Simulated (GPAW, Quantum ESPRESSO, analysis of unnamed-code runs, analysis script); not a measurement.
# Where V_H puts its levels in AlH3 (R-3c) (Quantum ESPRESSO)

At which Fermi levels does V_H in AlH3 (R-3c) change its charge? Model: a cell of 64 host atoms with 1 H taken out.

Main program and level: Quantum ESPRESSO 7.5; Quantum ESPRESSO plane-wave DFT, PBEsol, GBRV 1.5 PBEsol potentials.

**1. The starting structure**

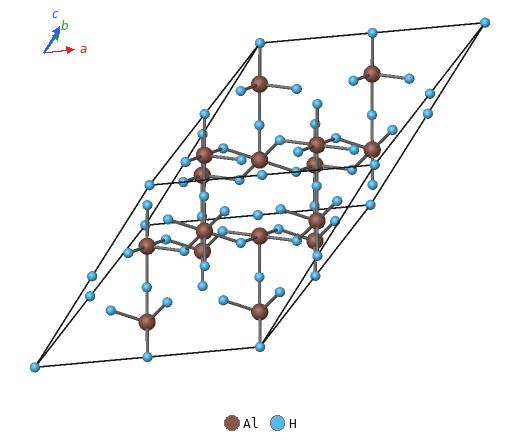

The starting structure, seen from a free direction (aluminium brown, hydrogen blue). Bonds to atoms that aren't drawn are left out. Some periodic images of atoms are drawn too.

The cell holds 63 atoms: 16 Al and 47 H. Cell: a = 9.315 Å, b = 9.315 Å, c = 9.315 Å, α = 55.6°, β = 55.6°, γ = 55.6°. It derives from AlH3 (space group R-3c). Nearest the centre at fractional (0.375, 0.549, 0.701): Al57 at 1.72 Å, Al25 at 1.72 Å, H30 at 2.42 Å, H23 at 2.42 Å, H13 at 2.42 Å, H28 at 2.42 Å, H55 at 2.46 Å, H31 at 2.46 Å.

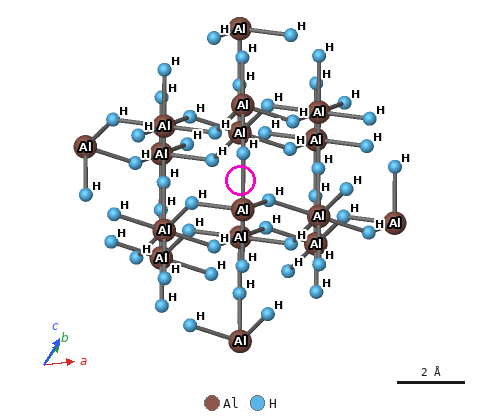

The atoms within 5 Å of the centre. A ring marks the centre wherever it is empty. Bonds to atoms that aren't drawn are left out.

Structure file:

```
CELL_PARAMETERS angstrom
4.34408 2.50806 7.84861
-4.34408 2.50806 7.84861
0.00000 -5.01612 7.84861
ATOMIC_POSITIONS crystal
Al 0.25000 0.25000 0.25000
Al 0.00000 0.00000 0.00000
H 0.20133 0.37500 0.04867
H 0.37500 0.04867 0.20133
H 0.45133 0.29867 0.12500
H 0.12500 0.45133 0.29867
H 0.29867 0.12500 0.45133
H 0.04867 0.20133 0.37500
Al 0.25000 0.25000 0.75000
Al 0.00000 0.00000 0.50000
H 0.20133 0.37500 0.54867
H 0.37500 0.04867 0.70133
H 0.45133 0.29867 0.62500
H 0.12500 0.45133 0.79867
H 0.29867 0.12500 0.95133
H 0.04867 0.20133 0.87500
Al 0.25000 0.75000 0.25000
Al 0.00000 0.50000 0.00000
H 0.20133 0.87500 0.04867
H 0.37500 0.54867 0.20133
H 0.45133 0.79867 0.12500
H 0.12500 0.95133 0.29867
H 0.29867 0.62500 0.45133
H 0.04867 0.70133 0.37500
Al 0.25000 0.75000 0.75000
Al 0.00000 0.50000 0.50000
H 0.20133 0.87500 0.54867
H 0.45133 0.79867 0.62500
H 0.12500 0.95133 0.79867
H 0.29867 0.62500 0.95133
H 0.04867 0.70133 0.87500
Al 0.75000 0.25000 0.25000
Al 0.50000 0.00000 0.00000
H 0.70133 0.37500 0.04867
H 0.87500 0.04867 0.20133
H 0.95133 0.29867 0.12500
H 0.62500 0.45133 0.29867
H 0.79867 0.12500 0.45133
H 0.54867 0.20133 0.37500
Al 0.75000 0.25000 0.75000
Al 0.50000 0.00000 0.50000
H 0.70133 0.37500 0.54867
H 0.87500 0.04867 0.70133
H 0.95133 0.29867 0.62500
H 0.62500 0.45133 0.79867
H 0.79867 0.12500 0.95133
H 0.54867 0.20133 0.87500
Al 0.75000 0.75000 0.25000
Al 0.50000 0.50000 0.00000
H 0.70133 0.87500 0.04867
H 0.87500 0.54867 0.20133
H 0.95133 0.79867 0.12500
H 0.62500 0.95133 0.29867
H 0.79867 0.62500 0.45133
H 0.54867 0.70133 0.37500
Al 0.75000 0.75000 0.75000
Al 0.50000 0.50000 0.50000
H 0.70133 0.87500 0.54867
H 0.87500 0.54867 0.70133
H 0.95133 0.79867 0.62500
H 0.62500 0.95133 0.79867
H 0.79867 0.62500 0.95133
H 0.54867 0.70133 0.87500
```

The host's dielectric constants go in as inputs: (5.00, 5.00, 5.21) along x, y and z for the electrons alone, (11.75, 11.75, 14.61) along x, y and z with the ions, from a response run on this crystal (DFPT, PBEsol, ph.x of Quantum ESPRESSO) at that run's own cell.

The cell's shortest repeat is 8.7 Å.

**2. Quantum ESPRESSO: the charge states**

Each charge needs its own total energy at its own relaxed structure. The first state starts from small random displacements of the atoms near the defect, and the others from the structure of a charge already relaxed. A uniform background keeps charged cells neutral.

Method: Quantum ESPRESSO plane-wave DFT, PBEsol, GBRV 1.5 PBEsol potentials. One state in full; the table below says how the others differ.

pw.in

```
&CONTROL
  calculation = 'relax'
  prefix = 'pwscf'
  outdir = './tmp'
  pseudo_dir = './pseudo'
  tprnfor = .true.
  disk_io = 'low'
  nstep = 70
  forc_conv_thr = 0.00078
  etot_conv_thr = 0.0001
/
&SYSTEM
  ibrav = 0
  nat = 63
  ntyp = 2
  ecutwfc = 40
  ecutrho = 324
  nbnd = 52
  occupations = 'fixed'
  tot_charge = -1
  nosym = .true.
/
&ELECTRONS
  conv_thr = 6d-08
  electron_maxstep = 100
  mixing_beta = 0.5
/
&IONS
  ion_dynamics = 'bfgs'
/
ATOMIC_SPECIES
Al    26.9815 al_pbesol_v1.uspp.F.UPF
H      1.0080 h_pbesol_v1.4.uspp.F.UPF
CELL_PARAMETERS angstrom
   4.3440843242    2.5080583060    7.8486105122
  -4.3440843242    2.5080583060    7.8486105122
   0.0000000000   -5.0161164122    7.8486105112
ATOMIC_POSITIONS crystal
Al     0.2500000000    0.2500000000    0.2500000000
Al     0.0000000000    0.0000000000    0.0000000000
[... 10 atom lines left out ...]
H      0.4495473038    0.2947535082    0.6317938522
H      0.1301057926    0.4462630393    0.8011619514
[... 8 atom lines left out ...]
H      0.2962251783    0.6268429289    0.4467049936
[... 1 atom line left out ...]
Al     0.2517902265    0.7431541847    0.7519893138
[... 1 atom line left out ...]
H      0.1946442406    0.8763170309    0.5529490678
H      0.4548980598    0.7964713543    0.6196763800
[... 1 atom line left out ...]
H      0.2978479665    0.6201666947    0.9512854345
H      0.0444613025    0.7058849205    0.8782739470
[... 10 atom lines left out ...]
H      0.6973838346    0.3786312522    0.5448130526
[... 2 atom lines left out ...]
H      0.6271723075    0.4447938335    0.7992618933
[... 9 atom lines left out ...]
H      0.5537444965    0.6985250310    0.3701206330
[... 1 atom line left out ...]
Al     0.5036955273    0.5027329869    0.4932910027
[... 5 atom lines left out ...]
H      0.5486721696    0.7013278304    0.8750000000
K_POINTS crystal
1
0.25 0.25 0.25 1.0
```

pp_potential.in

```
&INPUTPP
  prefix = 'pwscf'
  outdir = './tmp'
  filplot = 'potential.dat'
  plot_num = 11
/
&PLOT
  nfile = 1
  filepp(1) = 'potential.dat'
  iflag = 3
  output_format = 6
  fileout = 'potential.cube'
/
```

Started as:

```bash
OMP_NUM_THREADS=1 mpirun -n 8 pw.x -in pw.in > pw.out
OMP_NUM_THREADS=1 mpirun -n 8 pp.x -in pp_potential.in > pp_potential.out
```

Output:

```text
[shortened: banners, details of potentials and solvers, and blank lines are left out]
     bravais-lattice index     =            0
     lattice parameter (alat)  =      17.6021  a.u.
     unit-cell volume          =    3462.3941 (a.u.)^3
     number of atoms/cell      =           63
     number of atomic types    =            2
     number of electrons       =        96.00
     number of Kohn-Sham states=           52
     kinetic-energy cutoff     =      40.0000  Ry
     charge density cutoff     =     324.0000  Ry
     scf convergence threshold =      6.0E-08
     mixing beta               =       0.5000
     number of iterations used =            8  plain     mixing
     energy convergence thresh.=      1.0E-04
     force convergence thresh. =      7.8E-04
     Exchange-correlation= SLA  PW   PSX  PSC
                           (   1   4  10   8   0   0   0)
     nstep                     =           70
     crystal axes: (cart. coord. in units of alat)
               a(1) = (   0.466373   0.269260   0.842612 )
               a(2) = (  -0.466373   0.269260   0.842612 )
               a(3) = (   0.000000  -0.538521   0.842612 )
     PseudoPot. # 1 for Al read from file:
     al_pbesol_v1.uspp.F.UPF
     Pseudo is Ultrasoft + core correction, Zval =  3.0
[...]
PseudoPot. # 2 for H  read from file:
     h_pbesol_v1.4.uspp.F.UPF
     Pseudo is Ultrasoft, Zval =  1.0
     atomic species   valence    mass     pseudopotential
     Al                3.00    26.98150     Al( 1.00)
     H                 1.00     1.00800     H ( 1.00)
     No symmetry found
     site n.     atom                  positions (alat units)
[...]
k = 0.0000-0.0000 0.2967 ( 14823 PWs)   bands (ev):
    -7.4520  -6.3596  -5.3330  -5.3243  -5.2920  -5.1293  -5.0992  -4.9750
[...]
highest occupied, lowest unoccupied level (ev):     4.1553    4.5068
!    total energy              =    -160.15673182 Ry
     estimated scf accuracy    <       0.00000001 Ry
[...]
convergence has been achieved in  10 iterations
     Forces acting on atoms (cartesian axes, Ry/au):
     atom    1 type  1   force =     0.00018034    0.00330341   -0.00213340
[...]
Total force =     0.120673     Total SCF correction =     0.000071
[...]
number of scf cycles    =   1
     number of bfgs steps    =   0
     energy             new  =    -160.1567318185 Ry
     new trust radius        =       0.0597385851 bohr
[...]
ATOMIC_POSITIONS (crystal)
Al               0.2500792023        0.2500572336        0.2497197236
[...]
Self-consistent Calculation
[...]
k = 0.0000-0.0000 0.2967 ( 14823 PWs)   bands (ev):
    -7.4062  -6.3202  -5.2796  -5.2467  -5.2105  -5.0905  -5.0547  -4.9134
[...]
highest occupied, lowest unoccupied level (ev):     3.1557    4.4744
!    total energy              =    -160.21646830 Ry
[...]
convergence has been achieved in   6 iterations
     Forces acting on atoms (cartesian axes, Ry/au):
     atom    1 type  1   force =     0.00012262   -0.00001380    0.00008109
[...]
Total force =     0.003454     Total SCF correction =     0.000009
[...]
bfgs converged in  24 scf cycles and  23 bfgs steps
[...]
End of BFGS Geometry Optimization
     Final energy             =    -160.2164683043 Ry
[...]
ATOMIC_POSITIONS (crystal)
Al               0.2498083459        0.2500811450        0.2491719666
[...]
JOB DONE.
```

The job ended after 98 s (8 MPI ranks of Arm Neoverse V1, shared host; peak memory 1.8 GiB).

The runs, on 8 MPI ranks of Arm Neoverse V1, shared host:

```tsv
charge	moment held (μB)	k-points	occupations	outcome	force calls	largest force component (eV/Å)	time
−1	no spin	one point at (¼, ¼, ¼)	fixed	converged	24	0.018	98 s
−1	no spin	2×2×2 shifted by half a step	fixed	converged	1	0.090	16 s
+1	no spin	one point at (¼, ¼, ¼)	fixed	converged	31	0.018	2 min
+1	no spin	2×2×2 shifted by half a step	fixed	converged	1	0.13	15 s
0	1	one point at (¼, ¼, ¼)	fixed	converged	20	0.016	3 min
0	1	2×2×2 shifted by half a step	fixed	converged	1	0.081	39 s
```

**3. Corrections and levels**

A charged cell interacts with its periodic copies and the background. The energy of a point charge, screened by the host's static dielectric constant, removes the leading part. The potential at far atoms (Gaussian weight of 0.7 Å), less the host's and less the model's, gives a shift, which enters times the charge.

The host is the defect-free supercell at the same k-points; band edges come from the unit cell, dense mesh. Chemical potentials: Al (fcc) and H (H2 molecule), in the same program.

Quantum ESPRESSO, by state, in eV:

```tsv
charge	moment (μB)	energy over the host, electrons at the valence top	point-charge term	shift at far sites	its spread	correction
−1	0	19.043	0.206	0.067	0.091	0.139
+1	0	14.419	0.206	-0.058	0.134	0.148
0	1	16.948	0.000	0.004	0.027	0.000
```

Potentials at atomic sites for charge −1, some of the atoms:

```tsv
atom	distance from the model charge, at the starting site (Å)	potential less the host's (eV)	point-charge model (eV)
Al25	1.430	0.452	0.392
H28	2.432	0.204	0.098
H45	2.473	0.024	0.090
H3	2.612	-0.075	0.044
H29	3.288	0.712	-0.016
H54	3.498	0.004	-0.030
Al48	3.897	-0.002	-0.054
Al1	4.005	-0.114	-0.054
H44	4.282	-0.033	-0.061
H53	4.298	0.048	-0.070
H4	4.322	-0.051	-0.053
H38	4.359	0.021	-0.071
H12	4.632	0.027	-0.051
H19	4.663	-0.036	-0.070
Al2	4.747	0.036	-0.081
H8	4.949	-0.051	-0.070
```

Levels between the charges obtained, the lowest state of each, in eV from the valence top:

```tsv
level	corrected	uncorrected
(+1/0)	2.381	2.529
(0/−1)	2.234	2.095
```

Limit set by the element alone; other compounds of these elements are not counted. Chemical potentials from the elements' reference states: Al 0.00 eV, H -0.05 eV. Formation energy by charge state (Al-rich; gap 2.31 eV):

```tsv
charge	at valence top (eV)	at conduction bottom (eV)	correction included (eV)
+1	-1.08	1.23	0.15
0	1.30	1.30	0.00
−1	3.54	1.23	0.14
```

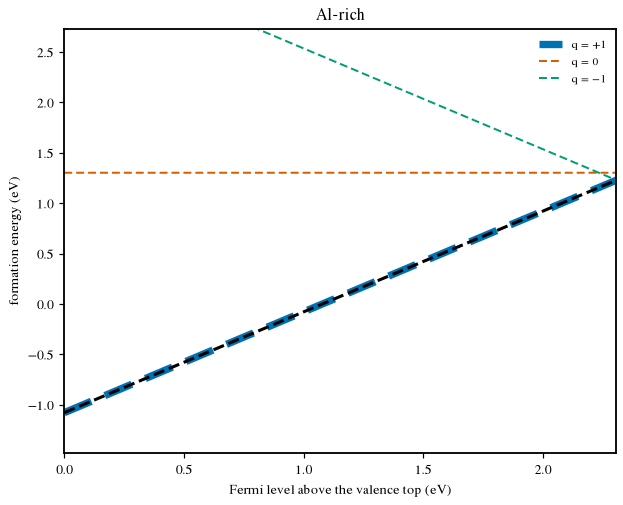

Formation energy against Fermi level; the thick line follows the lowest charge state.

Limit set by the element alone; other compounds of these elements are not counted. Chemical potentials from the elements' reference states: H 0.00 eV, Al -0.16 eV. Formation energies (H-rich), with the Fermi level at the valence top and at the conduction bottom (gap 2.31 eV):

```tsv
charge	at valence top (eV)	at conduction bottom (eV)	correction included (eV)
+1	-1.02	1.28	0.15
0	1.36	1.36	0.00
−1	3.59	1.28	0.14
```

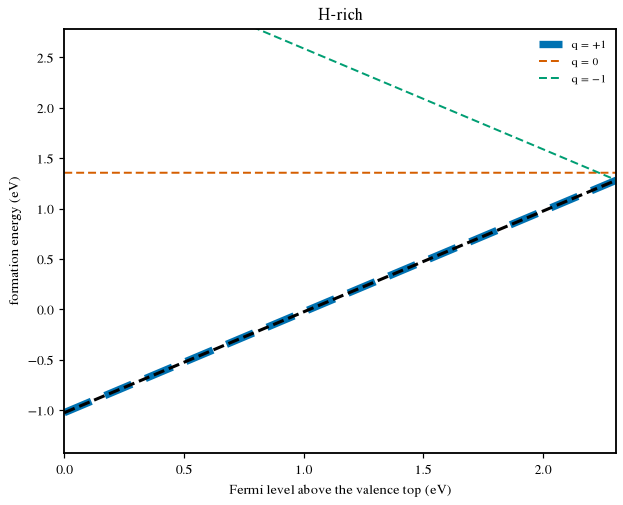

Formation energy against Fermi level; the thick line follows the lowest charge state.

**4. Outcome**

| Quantity | Value |
| --- | --- |
| gap of the host | 2.31 eV |
| formation energy at charge plus 1, Fermi level at the valence top, the exchanged atoms from their elements | -1.02 eV |

**Reading.** With Quantum ESPRESSO, V_H has no stable level inside the gap between charges −1 and +1, with (+1/−1) at 2.31 (just past the conduction bottom) eV from the valence top, in a gap of 2.31 eV (charges −1 to +1 were run). The largest correction, 0.148 eV at charge +1, is 0.206 eV from the point charge and -0.058 eV from the shift. Of the steps between neighbouring charges, (+1/0) (2.38 eV) lies outside the gap. Where such a step puts a carrier into a host band, it costs more at these k-points than at the band edge (no band-filling term is applied), and its value means little; where the carrier stays bound, the too small gap or a large relaxation puts the step outside. The step into charge 0 lies higher than the step out of it, so by these energies that charge is never the lowest (negative-U order). (0/−1) stands at 2.23 eV corrected and at 2.09 eV with the shift of the neutral cell alone; the second value is within 0.25 eV of a band edge or past it. The correction assumes a bound carrier. (+1/−1) lies within 0.15 eV of a band edge, inside the error of the method. The potential shift scatters over the far sites; times the charge that is up to 0.13 eV, a measure of how far the corrections hold. At the relaxations' single k-point the defect-free supercell missed the unit cell's energy by 0.02 eV an atom, so the energies were taken again on a 2×2×2 mesh, where forces reach 0.13 eV/Å: the structures are not quite minima there. Under Al-rich conditions the lowest formation energy of the charges run is negative for Fermi levels from 0.00 to 1.08 eV. Under H-rich conditions the lowest formation energy of the charges run is negative for Fermi levels from 0.00 to 1.02 eV. The elemental reference is the H2 molecule, taken at 0 K, with no correction of the binding and no zero-point energy. What this leaves open: periodic copies of the defect are only 8.7 Å apart; PBEsol makes the gap too small and tends to spread out bound carriers; force components of up to 0.13 eV/Å remain in a run at the final settings.

[Logs are printed without paths, hosts, clocks, repeated set-up lines and the standing remarks that a program may print on its own settings, such as how far it seeks lower states.]

[Hosts, paths, dates, database ids (printed as entryN), source tags and the programs' standing remarks are cut or masked in the printed files.]

[Where a table of states has a column of steps, it counts the stored structures, which are thinned; the runs took as many ionic steps or more.]

[For some hosts the program warned that the k-mesh of the response run may be too coarse for force constants and the static dielectric constant; such warnings are not shown here.]
